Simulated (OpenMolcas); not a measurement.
**Pd³⁺ among point charges: CASSCF and CASPT2 levels and susceptibility**

How does a field of 5 point charges split the states of Pd³⁺, and what χT follows?

Method: state-averaged CASSCF and CASPT2, spin-orbit coupling by RASSI with atomic mean-field integrals. Code: OpenMolcas 26.06.

### 1 What is computed

| Item | Value |
| --- | --- |
| Species | Pd³⁺ (palladium, Z = 46, 43 electrons) |
| Basis | ANO-RCC-VDZP [6s5p3d1f], 43 functions |
| Scalar Hamiltonian | DKH2, point nucleus |
| Inactive shells | 1s 2s 2p 3s 3p 3d 4s 4p |
| Active space | 7 electrons in 5 orbitals (4d) |
| Some configurations of this space | 4d7 |
| Orbitals | optimised for each spin and parity, averaged over all roots |

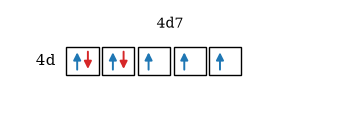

Occupation of the outer shells (arrows by Hund's rule).

The ion sits among 5 point charges of -0.65 e arranged as a trigonal bipyramid (D3h), 2.12 Å from the ion, with the axial distance 2.268 Å.

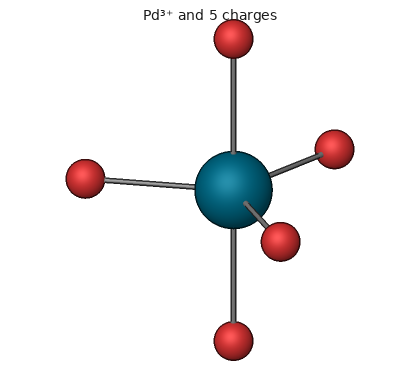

The ion and the point charges (red).

The work runs as a chain of OpenMolcas steps in one folder; each step below is one input file. Labels, J, g values, rates, χT and fits are worked out afterwards by a script from the matrices that RASSI stores.

### 2 GATEWAY and SEWARD: basis and integrals

The input, a.inp:

```
&GATEWAY
Coord
1

Pd 0.0 0.0 0.0
Basis=ANO-RCC-VDZP
Group=NoSym
NoMove
AngMom=0.0 0.0 0.0
AMFI
XField
5 Angstrom 0
2.120000 0.000000 0.000000 -0.650000
-1.060000 1.835974 0.000000 -0.650000
-1.060000 -1.835974 0.000000 -0.650000
0.000000 0.000000 2.268400 -0.650000
0.000000 0.000000 -2.268400 -0.650000
&SEWARD
```

On the command line:

```bash
> OMP_NUM_THREADS=1 MOLCAS_MEM=1689 MOLCAS_PROJECT=a pymolcas a.inp > a.log
```

Log:

```text
Basis set label: PD.ANO-RCC...6S5P3D1F.

      Electronic valence basis set:
      ------------------
      Associated Effective Charge  46.000000 au
      Associated Actual Charge     46.000000 au
      Nuclear Model: Point charge

      Shell  nPrim  nBasis  Cartesian Spherical Contaminant
         s      21       6        X
         p      18       5        X
         d      13       3                 X
         f       6       1                 X
                  Relativistic Douglas-Kroll-Hess integrals:
                    - DKH order of Hamiltonian: 2
                    - DKH order of Properties : 0
                  Atomic mean-field integrals
```

### 3 CASSCF: quartets, 10 roots

The input, a.inp:

```
&RASSCF
FileOrb=start.orb
Symmetry=1
Spin=4
nActEl=7 0 0
Inactive=18
Ras2=5
CIRoot=10 10 1
SDav=10
CIMx=300
Iter=120 100
PrWF=0.3
OrbListing=Nothing
MaxOrb=0
>>> COPY $Project.JobIph JOB001
```

On the command line:

```bash
> OMP_NUM_THREADS=1 MOLCAS_MEM=1689 MOLCAS_PROJECT=a pymolcas a.inp > a.log
```

start.orb holds the contracted functions of the basis, ordered by shell, or the orbitals of the step before.

Log:

```text
Wave function specifications:
      -----------------------------

      Number of closed shell electrons          36
      Number of electrons in active shells       7
      Max number of holes in RAS1 space          0
      Max nr of electrons in RAS3 space          0
      Number of inactive orbitals               18
      Number of active orbitals                  5
      Number of secondary orbitals              20
      Spin quantum number                      1.5
      State symmetry                             1
Orbital specifications:
      -----------------------

      Symmetry species                           1
                                                 a
      Frozen orbitals                            0
      Inactive orbitals                         18
      Active orbitals                            5
      RAS1 orbitals                              0
      RAS2 orbitals                              5
      RAS3 orbitals                              0
      Secondary orbitals                        20
      Deleted orbitals                           0
      Number of basis functions                 43
      Number of CSFs                            10
      Number of root(s) required                10
      Iter CI   SX   CI       RASSCF       Energy    max ROT     max BLB   max BLB  Level Ln srch  Step   QN
          iter iter root      energy       change     param      element    value   shift minimum  type update
 Nr of preliminary CI iterations:   1
      Total energies have been shifted. Add                -5000.00 au
        1   1    8    0   -41.73163585    0.00E+00   1.82E-01*  21  34 1  5.49E-01*  0.00   0.00    SX    NO
        2   1    8    0   -42.18244104   -4.51E-01*  2.71E-02   17  30 1  2.15E-01*  0.00   0.00    SX    NO
        3   1    8    0   -42.20283385   -2.04E-02*  2.09E-02   21  34 1  4.47E-02*  0.00   0.00    SX    NO
        4   1    8    0   -42.20584630   -3.01E-03*  9.43E-03   17  30 1  2.62E-02*  0.00   0.00    SX    NO
        5   1    7    0   -42.20652616   -6.80E-04*  3.17E-03   16  29 1 -1.20E-02*  0.00   0.67    QN   YES
        6   1    6    0   -42.20674848   -2.22E-04*  7.50E-05   21  34 1  2.17E-04*  0.00   1.02    QN   YES
        7   1    5    0   -42.20674857   -9.01E-08*  7.67E-06   16  26 1 -2.03E-05   0.00   1.03    QN   YES
        8   1    4    0   -42.20674857   -5.62E-10  -1.88E-06   17  27 1 -2.69E-06   0.00   1.15    QN   YES
      Convergence after  8 iterations
        9   1    4    0   -42.20674857   -6.37E-12  -1.88E-06   18  28 1  2.24E-07   0.00   1.15    QN   YES
      Natural orbitals and occupation numbers for root  1
      sym 1:   1.000000   1.818459   1.181541   1.818459   1.181541
      Natural orbitals and occupation numbers for root  2
      sym 1:   1.500000   1.500000   1.000000   1.500000   1.500000
      Natural orbitals and occupation numbers for root  3
      sym 1:   1.500000   1.500000   1.000000   1.500000   1.500000
::    RASSCF root number  1 Total energy:  -5042.23080617
::    RASSCF root number  2 Total energy:  -5042.22956233
::    RASSCF root number  3 Total energy:  -5042.22955660
::    RASSCF root number  4 Total energy:  -5042.22759121
::    RASSCF root number  5 Total energy:  -5042.22759121
::    RASSCF root number  6 Total energy:  -5042.22237391
::    RASSCF root number  7 Total energy:  -5042.22237390
::    RASSCF root number  8 Total energy:  -5042.16057255
::    RASSCF root number  9 Total energy:  -5042.15852891
::    RASSCF root number 10 Total energy:  -5042.15852891
```

### 4 Reference wave functions, doublets, 40 roots

The input, a.inp:

```
&RASSCF
FileOrb=start.orb
Symmetry=1
Spin=2
nActEl=7 0 0
Inactive=18
Ras2=5
CIRoot=40 40 1
SDav=40
CIMx=300
Iter=120 100
PrWF=0.3
OrbListing=Nothing
MaxOrb=0
>>> COPY $Project.JobIph JOB002
```

Log:

```text
Wave function specifications:
      -----------------------------

      Number of closed shell electrons          36
      Number of electrons in active shells       7
      Max number of holes in RAS1 space          0
      Max nr of electrons in RAS3 space          0
      Number of inactive orbitals               18
      Number of active orbitals                  5
      Number of secondary orbitals              20
      Spin quantum number                      0.5
      State symmetry                             1
Orbital specifications:
      -----------------------

      Symmetry species                           1
                                                 a
      Frozen orbitals                            0
      Inactive orbitals                         18
      Active orbitals                            5
      RAS1 orbitals                              0
      RAS2 orbitals                              5
      RAS3 orbitals                              0
      Secondary orbitals                        20
      Deleted orbitals                           0
      Number of basis functions                 43
      Number of CSFs                            40
      Number of root(s) required                40
      Iter CI   SX   CI       RASSCF       Energy    max ROT     max BLB   max BLB  Level Ln srch  Step   QN
          iter iter root      energy       change     param      element    value   shift minimum  type update
 Nr of preliminary CI iterations:   1
      Total energies have been shifted. Add                -5000.00 au
        1   1    7    0   -42.10375424    0.00E+00  -4.92E-03   22  35 1 -1.01E-02*  0.00   0.00    SX    NO
        2   1    7    0   -42.10393555   -1.81E-04*  1.60E-03   17  29 1 -5.54E-03*  0.00   0.00    SX    NO
        3   1    7    0   -42.10396024   -2.47E-05*  9.02E-04   17  29 1  2.14E-03*  0.00   0.00    SX    NO
        4   1    6    0   -42.10396602   -5.77E-06*  4.33E-04   16  30 1 -1.14E-03*  0.00   0.00    SX    NO
        5   1    6    0   -42.10396744   -1.42E-06*  1.45E-04   16  30 1  5.58E-04*  0.00   0.67    QN   YES
        6   1    3    0   -42.10396791   -4.68E-07*  2.90E-07   18  28 1  1.39E-06   0.00   1.00    QN   YES
        7   1    2    0   -42.10396791   -1.82E-11  -7.32E-08   18  28 1  2.54E-07   0.00   1.01    QN   YES
      Convergence after  7 iterations
        8   1    2    0   -42.10396791    1.73E-11  -7.32E-08   19  30 1 -5.75E-08   0.00   1.01    QN   YES
      Natural orbitals and occupation numbers for root  1
      sym 1:   0.871533   1.312493   1.639515   1.641365   1.535094
      Natural orbitals and occupation numbers for root  2
      sym 1:   1.639515   0.871534   1.312491   1.641365   1.535096
      Natural orbitals and occupation numbers for root  3
      sym 1:   1.500000   1.259545   1.370228   1.500000   1.370228
::    RASSCF root number  1 Total energy:  -5042.15661280
::    RASSCF root number  2 Total energy:  -5042.15661280
::    RASSCF root number  3 Total energy:  -5042.15547157
::    RASSCF root number  4 Total energy:  -5042.15545080
::    RASSCF root number  5 Total energy:  -5042.15505788
::    RASSCF root number  6 Total energy:  -5042.15505788
::    RASSCF root number  7 Total energy:  -5042.15464497
::    RASSCF root number  8 Total energy:  -5042.15456801
::    RASSCF root number  9 Total energy:  -5042.15456801
::    RASSCF root number 10 Total energy:  -5042.13463035
::    RASSCF root number 11 Total energy:  -5042.13463035
::    RASSCF root number 12 Total energy:  -5042.13446696
::    RASSCF root number 13 Total energy:  -5042.13359904
::    RASSCF root number 14 Total energy:  -5042.13358693
::    RASSCF root number 15 Total energy:  -5042.13256202
::    RASSCF root number 16 Total energy:  -5042.13256202
::    RASSCF root number 17 Total energy:  -5042.13213269
::    RASSCF root number 18 Total energy:  -5042.13213269
::    RASSCF root number 19 Total energy:  -5042.12975789
::    RASSCF root number 20 Total energy:  -5042.12975789
::    RASSCF root number 21 Total energy:  -5042.12940238
::    RASSCF root number 22 Total energy:  -5042.12940238
::    RASSCF root number 23 Total energy:  -5042.12902984
::    RASSCF root number 24 Total energy:  -5042.12303798
::    RASSCF root number 25 Total energy:  -5042.12269400
::    RASSCF root number 26 Total energy:  -5042.12269400
::    RASSCF root number 27 Total energy:  -5042.12196730
::    RASSCF root number 28 Total energy:  -5042.12196730
::    RASSCF root number 29 Total energy:  -5042.06539540
::    RASSCF root number 30 Total energy:  -5042.06496824
```

### 5 State interaction with spin-orbit coupling

The input, a.inp:

```
&RASSI
NrOfJobIphs=2 10 40
1 2 3 4 5 6 7 8 9 10
1 2 3 4 5 6 7 8 9 10 11 12 13 14 15 16 17 18 19 20 21 22 23 24 25 26 27
28 29 30 31 32 33 34 35 36 37 38 39 40
IphNames
JOB001
JOB002
EJob
SpinOrbit
DIPRint=1.0
SOCoupling=1000.0
Subsets=2
Property=9
'ANGMOM' 1 'ANGMOM' 2 'ANGMOM' 3 'MLTPL  1' 1 'MLTPL  1' 2 'MLTPL  1' 3
'AMFI' 1 'AMFI' 2 'AMFI' 3
SOProperty=3
'ANGMOM' 1 'ANGMOM' 2 'ANGMOM' 3
```

On the command line:

```bash
> OMP_NUM_THREADS=1 MOLCAS_MEM=1689 MOLCAS_PROJECT=a pymolcas a.inp > a.log
```

Log:

```text
SPIN-FREE ENERGIES:
  (Shifted by EMIN (a.u.) =      -5042.2308061710)

 SF State       Relative EMIN(au)   Rel lowest level(eV)    D:o, cm**(-1)      L_eff

     1             0.0000000000        0.0000000000              0.0000         3.0
     2             0.0012438397        0.0338466016            272.9913         3.0
     3             0.0012495744        0.0340026512            274.2499         3.0
     4             0.0032149642        0.0874836340            705.6031         3.0
     5             0.0032149642        0.0874836340            705.6031         3.0
     6             0.0084322657        0.2294536392           1850.6684         3.0
     7             0.0084322667        0.2294536658           1850.6686         3.0
     8             0.0702336251        1.9111543002          15414.4990         1.0
     9             0.0722772585        1.9667643988          15863.0247         1.0
    10             0.0722772591        1.9667644145          15863.0248         1.0
    11             0.0741933675        2.0189043786          16283.5620         4.0
    12             0.0741933675        2.0189043786          16283.5620         4.0
    13             0.0753346005        2.0499589119          16534.0337         4.0
    14             0.0753553661        2.0505239718          16538.5912         4.0
    15             0.0757482881        2.0612159244          16624.8276         4.0
    16             0.0757482881        2.0612159244          16624.8276         4.0
    17             0.0761612017        2.0724518772          16715.4517         4.0
    18             0.0762381641        2.0745461304          16732.3430         4.0
    19             0.0762381641        2.0745461304          16732.3430         4.0
    20             0.0961758167        2.6170772964          21108.1519         3.3
    21             0.0961758167        2.6170772964          21108.1519         3.3
    22             0.0963392121        2.6215235101          21144.0131         3.5
    23             0.0972071294        2.6451407439          21334.4989         5.0
    24             0.0972192371        2.6454702125          21337.1562         5.0
    25             0.0982441520        2.6733595670          21562.0990         4.9
    26             0.0982441520        2.6733595670          21562.0990         4.9
    27             0.0986734810        2.6850422030          21656.3259         5.0
    28             0.0986734810        2.6850422030          21656.3259         5.0
    29             0.1010482841        2.7496638885          22177.5349         3.6
    30             0.1010482841        2.7496638885          22177.5349         3.6
    31             0.1014037954        2.7593378432          22255.5606         5.0
    32             0.1014037954        2.7593378432          22255.5606         5.0
    33             0.1017763332        2.7694751131          22337.3232         3.6
    34             0.1077681932        2.9325219300          23652.3845         2.0
    35             0.1081121685        2.9418819759          23727.8783         2.2
    36             0.1081121685        2.9418819759          23727.8783         2.2
    37             0.1088388669        2.9616564470          23887.3702         2.2
    38             0.1088388669        2.9616564470          23887.3702         2.2
    39             0.1654107688        4.5010563195          36303.4675         3.0
    40             0.1658379305        4.5126799803          36397.2187         3.0
Eigenvalues of complex Hamiltonian:
   -----------------------------------
  (Shifted by EMIN (a.u.) =      -5042.2308061710)

 SO State       Relative EMIN(au)   Rel lowest level(eV)    D:o, cm**(-1)     J-value

     1            -0.0127432845        0.0000000000              0.0000         1.7
     2            -0.0127432845        0.0000000000              0.0000         1.7
     3            -0.0123045546        0.0119384500             96.2901         4.5
     4            -0.0123045546        0.0119384500             96.2901         4.5
     5            -0.0110442727        0.0462324676            372.8900         4.2
     6            -0.0110442727        0.0462324676            372.8900         4.2
     7            -0.0090754597        0.0998065993            804.9945         3.0
     8            -0.0090754597        0.0998065993            804.9945         3.0
     9            -0.0089248240        0.1039056047            838.0552         3.8
    10            -0.0089248240        0.1039056047            838.0552         3.8
    11             0.0021686411        0.4057741684           3272.7894         2.6
    12             0.0021686411        0.4057741684           3272.7894         2.6
    13             0.0027346656        0.4211764787           3397.0174         3.2
    14             0.0027346656        0.4211764787           3397.0174         3.2
    15             0.0032666462        0.4356524092           3513.7736         3.4
    16             0.0032666462        0.4356524092           3513.7736         3.4
    17             0.0039607882        0.4545409742           3666.1202         1.6
    18             0.0039607882        0.4545409742           3666.1202         1.6
    19             0.0099130660        0.6165107046           4972.4942         2.1
    20             0.0099130660        0.6165107046           4972.4942         2.1
    21             0.0116786405        0.6645544354           5359.9930         2.3
    22             0.0116786405        0.6645544354           5359.9930         2.3
    23             0.0126176585        0.6901064156           5566.0836         1.3
    24             0.0126176585        0.6901064156           5566.0836         1.3
    25             0.0175824559        0.8252054365           6655.7307         1.1
    26             0.0175824559        0.8252054365           6655.7307         1.1
    27             0.0184744865        0.8494788259           6851.5088         1.7
    28             0.0184744865        0.8494788259           6851.5088         1.7
    29             0.0640691647        2.0901732249          16858.3840         1.2
    30             0.0640691647        2.0901732249          16858.3840         1.2
    31             0.0650710518        2.1174359621          17078.2728         2.0
    32             0.0650710518        2.1174359621          17078.2728         2.0
    33             0.0657968477        2.1371858735          17237.5666         3.3
    34             0.0657968477        2.1371858735          17237.5666         3.3
    35             0.0658356233        2.1382410129          17246.0768         2.0
    36             0.0658356233        2.1382410129          17246.0768         2.0
    37             0.0663211307        2.1514523419          17352.6334         1.9
    38             0.0663211307        2.1514523419          17352.6334         1.9
    39             0.0668182654        2.1649800660          17461.7418         3.1
    40             0.0668182654        2.1649800660          17461.7418         3.1
    41             0.0671085339        2.1728786740          17525.4484         2.2
Weights of the five most important spin-orbit-free states for each spin-orbit state.

 SO State  Total energy (au)           Spin-free states, spin, and weights
 -------------------------------------------------------------------------------------------------------
    1        -0.012743       2 1.5  0.4887    3 1.5  0.4884   18 0.5  0.0109   19 0.5  0.0109   27 0.5  0.0004
    2        -0.012743       2 1.5  0.4887    3 1.5  0.4884   18 0.5  0.0109   19 0.5  0.0109   27 0.5  0.0004
    3        -0.012305       1 1.5  0.5513    4 1.5  0.2014    5 1.5  0.2014   17 0.5  0.0136    6 1.5  0.0113
    4        -0.012305       1 1.5  0.5513    4 1.5  0.2014    5 1.5  0.2014   17 0.5  0.0136    6 1.5  0.0113
    5        -0.011044       1 1.5  0.3660    5 1.5  0.2471    4 1.5  0.2471    6 1.5  0.0539    7 1.5  0.0539
    6        -0.011044       1 1.5  0.3660    5 1.5  0.2471    4 1.5  0.2471    6 1.5  0.0539    7 1.5  0.0539
    7        -0.009075       2 1.5  0.2947    3 1.5  0.2913    6 1.5  0.1946    7 1.5  0.1946   13 0.5  0.0100
    8        -0.009075       2 1.5  0.2947    3 1.5  0.2913    6 1.5  0.1946    7 1.5  0.1946   13 0.5  0.0100
    9        -0.008925       5 1.5  0.2562    4 1.5  0.2562    7 1.5  0.1762    6 1.5  0.1762    3 1.5  0.0557
   10        -0.008925       5 1.5  0.2562    4 1.5  0.2562    7 1.5  0.1762    6 1.5  0.1762    3 1.5  0.0557
   11         0.002169       2 1.5  0.2945    3 1.5  0.2940    5 1.5  0.1664    4 1.5  0.1664    6 1.5  0.0359
   12         0.002169       2 1.5  0.2945    3 1.5  0.2940    5 1.5  0.1664    4 1.5  0.1664    6 1.5  0.0359
```

Time for these steps: 9.1 s (1 thread of Arm Neoverse V2, shared host).

States without spin-orbit coupling:

| state | degeneracy | E (cm-1) | free-ion L (%) |
| --- | --- | --- | --- |
| 4A2 | 1 | 0 | F (100) |
| 4A1 | 1 | 273 | F (100) |
| 4A2 | 1 | 274 | F (100) |
| 4E | 2 | 706 | F (100) |
| 4E | 2 | 1851 | F (100) |
| 4A2 | 1 | 15414 | P (100) |
| 4E | 2 | 15863 | P (100) |
| 2E | 2 | 16284 | G (95) |
| 2A2 | 1 | 16534 | G (100) |
| 2A1 | 1 | 16539 | G (100) |
| 2E | 2 | 16625 | G (98) |
| 2A1 | 1 | 16715 | G (99) |
| 2E | 2 | 16732 | G (96) |
| 2E | 2 | 21108 | P (53) |
| 2A2 | 1 | 21144 | P (52) |
| 2A1 | 1 | 21334 | H (100) |
| 2A2 | 1 | 21337 | H (100) |
| 2E | 2 | 21562 | H (93) |
| 2E | 2 | 21656 | H (96) |
| 2E | 2 | 22178 | H (50) |
| 2E | 2 | 22256 | H (100) |
| 2A2 | 1 | 22337 | H (52) |
| 2A1 | 1 | 23652 | D (99) |
| 2E | 2 | 23728 | D (95) |

With spin-orbit coupling:

```csv
E (cm-1),Degeneracy,Label,2S+1,g
0.0,2,E3/2,4,0.00 0.00 11.96
96.3,2,E1/2,4,1.54 6.68 6.68
372.9,2,E3/2,4,0.00 0.00 4.47
805.0,2,E1/2,4,0.06 0.06 8.77
838.1,2,E1/2,4,0.06 0.06 6.80
3273,2,E1/2,4,0.00 0.00 5.48
3397,2,E3/2,4,0.00 0.00 3.84
3514,2,E1/2,4,1.39 5.07 5.07
3666,2,E1/2,4,0.00 0.00 9.18
4972,2,E3/2,4,0.00 0.00 1.83
5360,2,E1/2,4,2.25 3.20 3.20
5566,2,E1/2,4,0.00 0.00 5.69
6656,2,E3/2,4,0.00 0.00 1.88
6852,2,E1/2,4,0.83 0.83 1.16
16858,2,E3/2,4,0.00 0.00 5.50
17078,2,E1/2,4,1.55 1.55 2.42
17238,2,E1/2,2,0.06 0.06 6.27
17246,2,E1/2,4,0.02 0.02 0.73
17353,2,E3/2,4,0.00 0.00 4.11
17462,2,E1/2,2,0.02 0.02 7.55
17525,2,E1/2,4,0.07 0.07 7.30
17752,2,E3/2,2,0.00 0.00 3.45
18033,2,E1/2,2,1.17 5.42 5.42
18128,2,E3/2,2,0.00 0.00 9.83
```

The table of states holds 24 of 33 computed; the rest, higher up, is left out. Labels of spin-orbit levels are those of the rotation subgroup (D3 for D3h). Principal g values are given for doublets only; a zero marks a field direction without first-order Zeeman splitting.

Powder χT (cm³ K/mol): 4.47 at 2 K, 4.48 at 5 K, 4.49 at 10 K, 4.51 at 20 K, 4.51 at 50 K, 4.55 at 100 K, 4.68 at 150 K, 4.81 at 200 K, 4.92 at 250 K, 5.01 at 300 K.

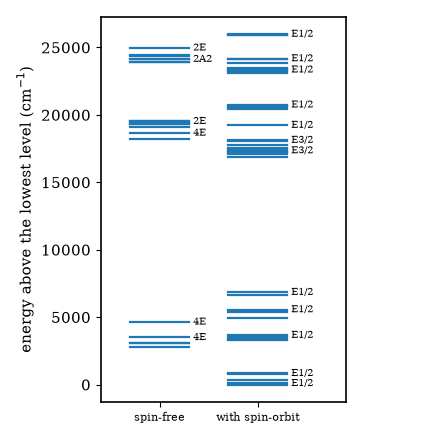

The states in the field without (left) and with (right) spin-orbit coupling.

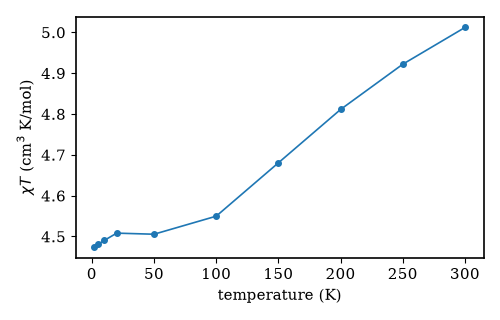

χT against temperature.

(Part 1 of 2 ends here.)
